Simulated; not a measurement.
## From PBE to G0W0: BaNaYWO6 (F-43m)

Aim: the quasiparticle gap of BaNaYWO6 (F-43m), starting from PBE.

Method: PBE, then G0W0 on it, plane waves, PAW.

## (1) The structure

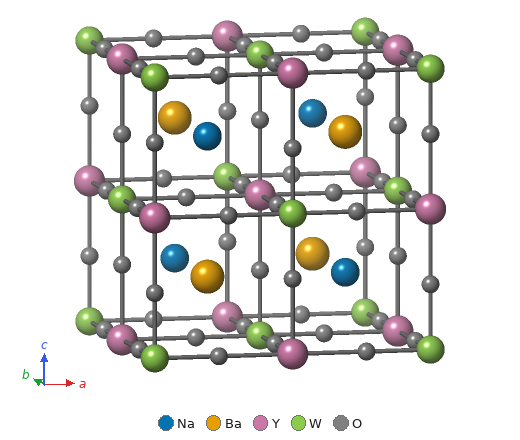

Start, viewed slightly off an axis; sodium blue, barium orange, yttrium pink, tungsten green, oxygen grey. This picture shows the conventional cell, with its axes. Some periodic images of atoms are drawn too.

The cell and positions are those that the Materials Project relaxed with its own functionals (PBE, PBE+U or r2SCAN), kept fixed. At the settings of the band run the largest force is still 0.44 eV/Å. Spin-orbit coupling is left out unless a step names it.

## (2) The PBE band structure

Levels along a band path, at the cheap level, show where the edges lie and whether the meshes to come will hold them.

This step: DFT, PBE, plane waves, PAW; PAW set soft_1.

input.yaml reads:

```yaml
crystal:
  lattice:
    - [0.0, 4.20678254, 4.20678254]
    - [4.20678254, 0.0, 4.20678254]
    - [4.20678254, 4.20678254, 0.0]
  atoms:
    - { symbol: Na, position: [0.25, 0.25, 0.25] }
    - { symbol: Ba, position: [0.75, 0.75, 0.75] }
    - { symbol: "Y", position: [0.5, 0.5, 0.5] }
    - { symbol: W, position: [0.0, 0.0, 0.0] }
    - { symbol: O, position: [0.7675462, 0.2324538, 0.2324538] }
    - { symbol: O, position: [0.2324538, 0.7675462, 0.7675462] }
    - { symbol: O, position: [0.7675462, 0.7675462, 0.2324538] }
    - { symbol: O, position: [0.2324538, 0.2324538, 0.7675462] }
    - { symbol: O, position: [0.2324538, 0.7675462, 0.2324538] }
    - { symbol: O, position: [0.7675462, 0.2324538, 0.7675462] }
kpoints:
  mp_grid: { grid: [6, 6, 6] }
  band_path:
    path:
      - [[0.0, 0.0, 0.0], [-0.5, -0.5, 0.0], [-0.375, -0.375, 0.25]]
      - [[-0.375, 0.0, 0.375], [0.0, 0.0, 0.0], [0.0, 0.0, 0.5], [-0.5, -0.25, 0.25], [-0.5, -0.5, 0.0]]
    npoints: 10
hamiltonian:
  xc: pbe
  pseudopotentials: { kind: paw, paw: { folder: soft_1 } }
scf:
  occupations: { method: fermi_dirac, width: 0.02 }
  n_extra_bands: 7
output:
  eigenvalues: true
  forces: true
  stress: true
  write_density: true
  write_potential: true
  elf: true
  volumetric_format: npy
```

Command:

```sh
dft run input.yaml --threads 2 --pin off --max-ram 92160MiB --backend cuda --events-out ev --progress --plain --runs-dir out --devices 1 --max-vram 13GiB
```

Numbers of over 12 decimals in the logs are rounded to 6 here.

What it wrote:

```text
scf.n_extra_bands = 7 over 40 filled bands (N_el = 80.0): the run solves 47 bands
GPUs: using 1 of 1 available (devices: 1).
Engine: dft, x86_64-unknown-linux-gnu
Pseudopotentials: kind: paw
Pseudopotential: Na, paw, valence charge 9, recommended cutoff 420 eV (normal), soft_1/Na.paw
Pseudopotential: Ba, paw, valence charge 10, recommended cutoff 420 eV (normal), soft_1/Ba.paw
Pseudopotential: Y, paw, valence charge 11, recommended cutoff 420 eV (normal), soft_1/Y.paw
Pseudopotential: W, paw, valence charge 14, recommended cutoff 420 eV (normal), soft_1/W.paw
Pseudopotential: O, paw, valence charge 6, recommended cutoff 420 eV (normal), soft_1/O.paw
Functional definition: PBE
  parameter kappa = 0.804
  parameter beta = 0.066725
  exchange = pbe_x(kappa = kappa, mu = beta*pi^2/3)
  correlation = pbe_c(beta = beta)
device memory: the entry about to start is reckoned to put 2.5 GiB on a device that reports 55.0 GiB free (of which the cap on the GPU budget leaves the run 13.0 GiB)
GPU FFT provider: cuFFT
GPU libraries: cuBLAS 13.8.2, cuFFT 12.4.0, cuSOLVER 12.3.4
Crystal: 10 atoms, lattice volume = 148.895 Å³
Basis set: ecut = 420 eV, 2891 PW (Γ), exchange–correlation on 80×80×80 points (8 copies of the dense FFT grid, shifted against one another)
Bands: 47, of which v1, the nominal top of the filled ones, is band 40 counted from 1 (39 counted from 0)
Symmetry: 24 space group operations
Space group: F-43m (ITA 216), of the structure as read, at distance tolerance 5.3e-5 Å
k-points: 16 of 216 (time reversal used)
Non-local potential: Na, projectors of the file, l = 0: 3, l = 1: 2, l = 2: 1
Non-local potential: Ba, projectors of the file, l = 0: 3, l = 1: 2, l = 2: 2, l = 3: 2
Non-local potential: Y, projectors of the file, l = 0: 3, l = 1: 2, l = 2: 2, l = 3: 1
Non-local potential: W, projectors of the file, l = 0: 3, l = 1: 2, l = 2: 2, l = 3: 1
Non-local potential: O, projectors of the file, l = 0: 2, l = 1: 2, l = 2: 1
PAW form: soft (Blöchl's): semilocal exchange-correlation on the pseudo side does not see the compensation charge
PAW one-centre angular grid: Na, 110 points (default); XC on 64 Gauss nodes
PAW one-centre angular grid: Ba, 194 points (default); XC on 64 Gauss nodes
PAW one-centre angular grid: Y, 590 points (default); XC on 64 Gauss nodes
PAW one-centre angular grid: W, 590 points (default); XC on 64 Gauss nodes
PAW one-centre angular grid: O, 110 points (default); XC on 64 Gauss nodes
Initial density: superposition of atomic densities (chi_scale 0.1, normalization cell, long waves kept (reshape's long-wave potential 0.01 eV rms))
Initial wavefunctions: pseudopotential atomic-orbital guess
GPU buffer pool allocated for 64000 grid points (all kernels)
GPU transforms: local potential and band sums: pruned to the plane-wave sphere, on 40×40×40
Functional: x = pbe(κ = 0.804, μ = 0.219515), c = pbe(β = 0.066725)
SCF iter   1: F=—  HF=-25094.255084 eV  |F-HF|=—  |Δ(HF+E_count)|=         —  Δρ=8.36e-2  dr2=2.66e1  ethr=3.10e-3  ⟨swp⟩=9.8  Hψ=3331  notcnv=0
preconditioner: auto → Resta (q_TF=auto, 2.460 Å⁻¹)  ε∞=4.3  [insulator: Δε(μ)=3.038 eV  Ē_g=12.960 eV  σ=0.020 eV  W_gap=1.00  n_scr=26 (ndim 8)  ℏωp=23.6 eV  f_vac=0.000  D(μ)=0.00/eV (n_scr^D=0)  ε∞_Penn≈4.3]
SCF iter   2: F=—  HF=-25087.869139 eV  |F-HF|=—  |Δ(HF+E_count)|=    6.39e0  Δρ=3.23e-2  dr2=1.96e0  ethr=3.10e-3  ⟨swp⟩=4.1  Hψ=1914  notcnv=0  defer=34
SCF iter   3: F=—  HF=-25087.519048 eV  |F-HF|=—  |Δ(HF+E_count)|=   3.50e-1  Δρ=1.28e-2  dr2=2.84e-1  ethr=2.45e-3  ⟨swp⟩=3.9  Hψ=1328  notcnv=0  defer=35
SCF iter   4: F=—  HF=-25087.500232 eV  |F-HF|=—  |Δ(HF+E_count)|=   1.88e-2  Δρ=5.20e-3  dr2=5.34e-2  ethr=3.55e-4  ⟨swp⟩=3.6  Hψ=1279  notcnv=0  defer=35
SCF iter   5: F=—  HF=-25087.508277 eV  |F-HF|=—  |Δ(HF+E_count)|=   8.04e-3  Δρ=1.25e-3  dr2=3.85e-3  ethr=6.67e-5  ⟨swp⟩=4.2  Hψ=1411  notcnv=0  defer=35
SCF iter   6: F=—  HF=-25087.509387 eV  |F-HF|=—  |Δ(HF+E_count)|=   1.11e-3  Δρ=6.62e-4  dr2=1.30e-3  ethr=4.81e-6  ⟨swp⟩=2.4  Hψ=1329  notcnv=0  defer=35
SCF iter   7: F=—  HF=-25087.509064 eV  |F-HF|=—  |Δ(HF+E_count)|=   3.23e-4  Δρ=1.51e-4  dr2=7.81e-5  ethr=1.63e-6  ⟨swp⟩=2.0  Hψ=1134  notcnv=0  defer=35
SCF iter   8: F=—  HF=-25087.508985 eV  |F-HF|=—  |Δ(HF+E_count)|=   7.92e-5  Δρ=1.05e-4  dr2=2.97e-5  ethr=9.76e-8  ⟨swp⟩=2.1  Hψ=1355  notcnv=0  defer=35
SCF iter   9: F=—  HF=-25087.508979 eV  |F-HF|=—  |Δ(HF+E_count)|=   5.75e-6  Δρ=1.82e-5  dr2=5.31e-7  ethr=3.71e-8  ⟨swp⟩=2.9  Hψ=1331  notcnv=0  defer=35
SCF iter  10: F=-25087.508979 eV  HF=-25087.508979 eV  |F-HF|=1.51e-8  |Δ(HF+E_count)|=   1.12e-8  Δρ=3.39e-6  dr2=2.11e-8  ethr=1.25e-10  ⟨swp⟩=18.9  Hψ=7152  notcnv=0
SCF 1 converged in 10 iterations: F = -25087.508979 eV  dr2 = 2.11e-8
  greatest PAW one-centre occupation: 1.000 electrons in one spin orbital (limit 2), on the W atom at site 3 (counted from 0), in its partial waves of l = 0
device memory: the entry about to start is reckoned to put 2.0 GiB on a device that reports 50.5 GiB free (of which the cap on the GPU budget leaves the run 13.0 GiB)
NSCF: frozen V_eff on 62 k-points
SCF converged after 10 iterations
Free energy (F): -25087.508979 eV
Harris-Foulkes:  -25087.508979 eV  (|F-HF|=1.51e-8)
Internal energy: -25087.508979 eV  (E = F + TS)
E sigma→0 (E₀):  -25087.508979 eV
Fermi energy:    8.823899 eV
--- Per-component energies (eV) ---
  E_band       = -595.479980
  E_kinetic    = 2012.595323
  E_local      = -5545.433156  (includes V_loc(G=0)·N_el)
  E_nonlocal   = 684.288573
  E_hartree    = 2005.812999
  E_xc         = -1112.354817
  E_vxc        = -1161.956827  (∫ρ·V_xc dr)
  E_paw        = -17855.140544  (= ΣΔE_a)
  E_vpaw       = -596.611009  (= ΣTr[D̂ρ^β])
  E_aug_tail   = 0.004812  (compensation charges beyond the density's cutoff)
  E_ewald      = -5277.282168
  E_smearing   = -0.000000  (= −TS)
  E_closure    = 0.000000  (closes the sum)
  Σ components = -25087.508979   (vs F -25087.508979, Δ=0.00e0)
--- Forces (eV/Å), atoms counted from 1 ---
  atom   1  Na    -0.00000000     0.00000000     0.00000000
  atom   2  Ba     0.00000000     0.00000000    -0.00000000
  atom   3  Y     -0.00000000     0.00000000     0.00000000
  atom   4  W      0.00000000     0.00000000     0.00000000
  atom   5  O     -0.44435068    -0.00000000    -0.00000000
  atom   6  O      0.44435068     0.00000000     0.00000000
  atom   7  O     -0.00000000     0.00000000     0.44435068
  atom   8  O      0.00000000    -0.00000000    -0.44435068
  atom   9  O      0.00000000    -0.44435068    -0.00000000
  atom  10  O     -0.00000000     0.44435068     0.00000000
  max |Σ_I F_I| component: 1.67e-16 eV/Å
--- Stress (GPa, compression-positive) ---
       -3.417999      -0.000000      -0.000000
        0.000000      -3.417999       0.000000
       -0.000000       0.000000      -3.417999
  P = ⅓ Tr σ = -3.4180 GPa (-34.180 kbar)
--- Band table (eV; the first three rows and the last of 16) ---
  k-point 0: bands = [... 36 lower, 7.0576, 7.6034, 7.6034, 7.6034, 10.1240, 10.1240, 10.1240, 12.0754, ... 3 higher]
  k-point 1: bands = [... 36 lower, 6.9039, 7.4955, 7.4955, 7.5462, 10.2945, 10.3605, 10.3605, 12.4305, ... 3 higher]
  k-point 2: bands = [... 36 lower, 6.7486, 7.2769, 7.2769, 7.4090, 10.6471, 10.7997, 10.7997, 13.2190, ... 3 higher]
  k-point 15: bands = [... 36 lower, 6.5695, 6.7034, 6.8910, 7.4305, 10.4630, 11.1638, 11.4319, 13.9171, ... 3 higher]
```

Wall time 11 s (1 × NVIDIA H100 80GB HBM3 (shared by 6 runs) with 2 threads of AMD EPYC 7R13 (Zen 3), shared host); peak memory 1 GiB; 11 s of CPU time.

In the SCF lines HF is the Harris–Foulkes energy and dr2 the Hartree energy of the density residual, in eV; the loop may stop once dr2 is under the threshold and the program's other checks hold. Hψ counts applications of the Hamiltonian.

This step gave:

```
pressure             : -3.418 GPa
filled bands         : 40
gap                  : 2.428 eV
valence top at       : Γ
conduction bottom at : X
least direct gap     : 2.451 eV
```

The gap is indirect, with the least direct gap 0.02 eV higher.

Electronic bands along the path, in eV, zero at the top of the highest nominally filled band:

```tsv
point	band 37	band 38	band 39	band 40	band 41	band 42	band 43	band 44
Γ	-0.55	0.00	0.00	0.00	2.52	2.52	2.52	4.47
X	-1.19	-0.68	-0.68	-0.02	2.43	3.83	3.83	6.39
U	-0.96	-0.94	-0.77	-0.17	2.88	3.65	3.72	6.22
jump to K	-0.96	-0.94	-0.77	-0.17	2.88	3.65	3.72	6.22
Γ	-0.55	0.00	0.00	0.00	2.52	2.52	2.52	4.47
L	-0.77	-0.44	-0.44	-0.29	3.23	3.42	3.42	5.96
W	-1.02	-1.01	-0.53	-0.29	3.18	3.29	3.83	6.30
X	-1.19	-0.68	-0.68	-0.02	2.43	3.83	3.83	6.39
```

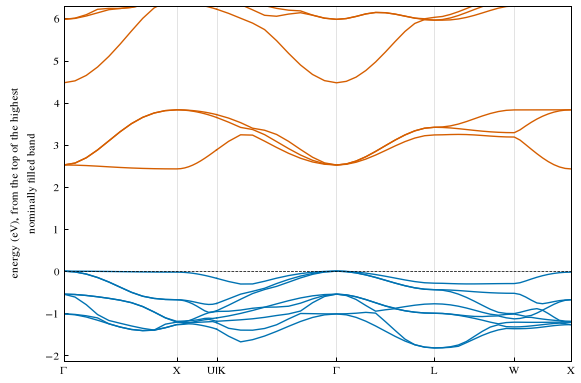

Electronic bands along the path; lines of filled and empty bands in two colours.

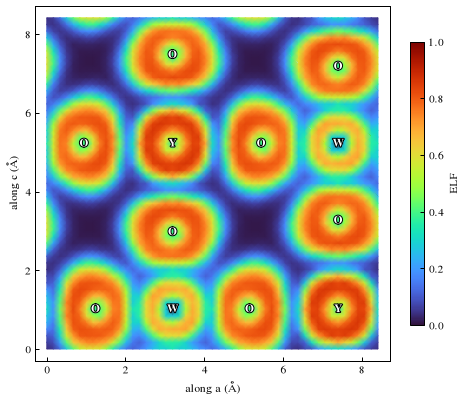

ELF in the ac plane of the conventional cell at fractional y = 0.000, with atoms of Y and W and O within 0.2 Å of it. It is the smooth field of the valence electrons, not physical close to the nuclei. The map starts off the cell's origin, so that atoms lie inside it.

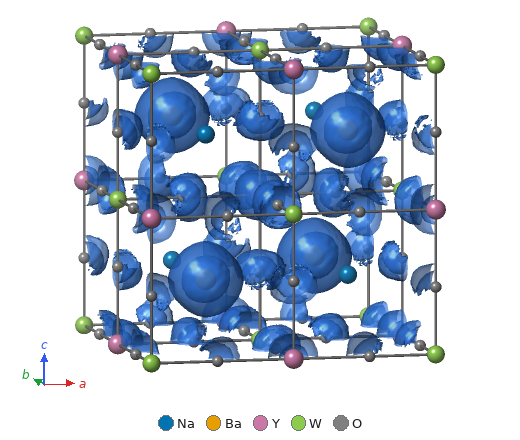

Surface of ELF = 0.8.

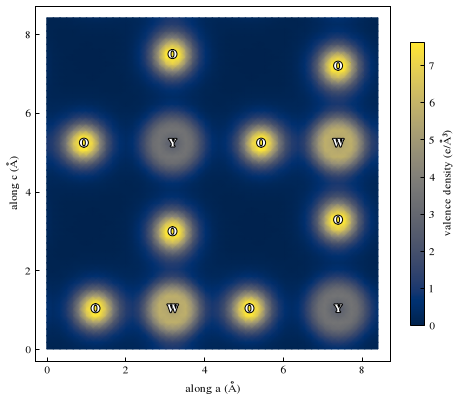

Valence density in the ac plane of the conventional cell at fractional y = 0.000, with atoms of Y and W and O within 0.2 Å of it. It is the smooth field of the valence electrons, not physical close to the nuclei. The map starts off the cell's origin, so that atoms lie inside it.

[end of part 1 of 2]

[Paths, hosts, dates, memory and timing lines, banners, echoed tables and standing remarks are left out of the program output.]

[Logs are printed without paths, hosts, clocks, repeated set-up lines and the standing remarks that a program may print on its own settings, such as how far it seeks lower states.]

[Runs of the session that timed out or met a known fault of the program may be left out.]

[Cells called generated may have been cut or substituted from an entry of the Crystallography Open Database or the Materials Project.]

[Hosts, paths, dates, database ids (printed as entryN), source tags and the programs' standing remarks are cut or masked in the printed files.]
